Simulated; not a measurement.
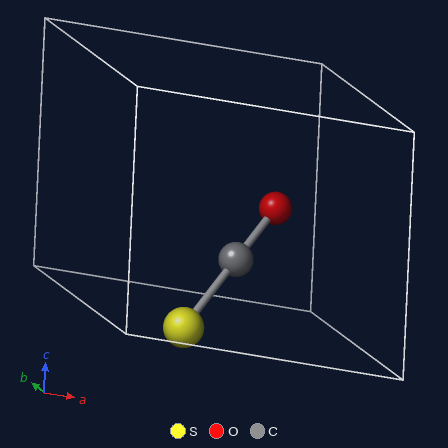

System: CSO, space group Cm (No. 8). The picture shows the cell.

The given structure:
```yaml
crystal:
  lattice:
    - [2.60072, -3.62786, 0.00000]
    - [2.60072, 3.62786, 0.00000]
    - [-0.93099, 0.00000, 4.14162]
  atoms:
    - { symbol: S, position: [0.31168, 0.31168, 0.99850] }
    - { symbol: O, position: [0.78374, 0.78374, 0.43643] }
    - { symbol: C, position: [0.58039, 0.58039, 0.24835] }
```

How it was computed, with an electronic-structure code: Born effective charges by linear response at the zone centre, in units of the proton charge, Cartesian axes of the given cell; plane-wave DFT, no spin polarisation. Level: PBE.

k mesh 6×6×6; occupations fixed; potentials built-in PAW; wave cutoff 420 eV; density cutoff 1680 eV; program settings xc grid level 2, xc grid task dfpt_response.

What does the calculation give for the mean Born effective charge of each atom? The cases: S; O; C.

The largest in size is that of C, 1.17 e, and the charges add up to 0.00 e. C is the most anisotropic: its diagonal components run from 0.12 to 1.88 e.

```csv
atom,mean Born effective charge (e),Born charge xx (e),Born charge zz (e)
S,-0.28,-0.501,-0.397
O,-0.89,-1.380,-1.122
C,1.17,1.882,1.519
```

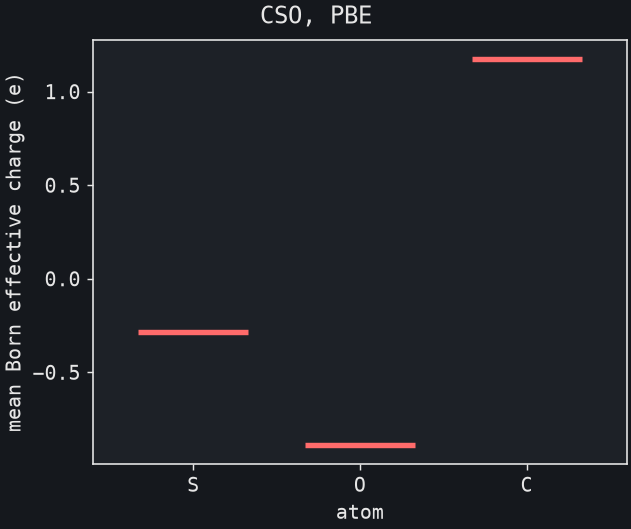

Run time: the PBE phonon run behind this took 64 s of wall time on 2 threads of Arm Neoverse V1, with a peak memory of 0.67 GiB. The command was `dft run input.yaml --threads 2 --pin off --max-ram 5632MiB --backend cpu --events-out ev --progress --plain --runs-dir out`. The host was shared, so the time is rough. The program was a development build.
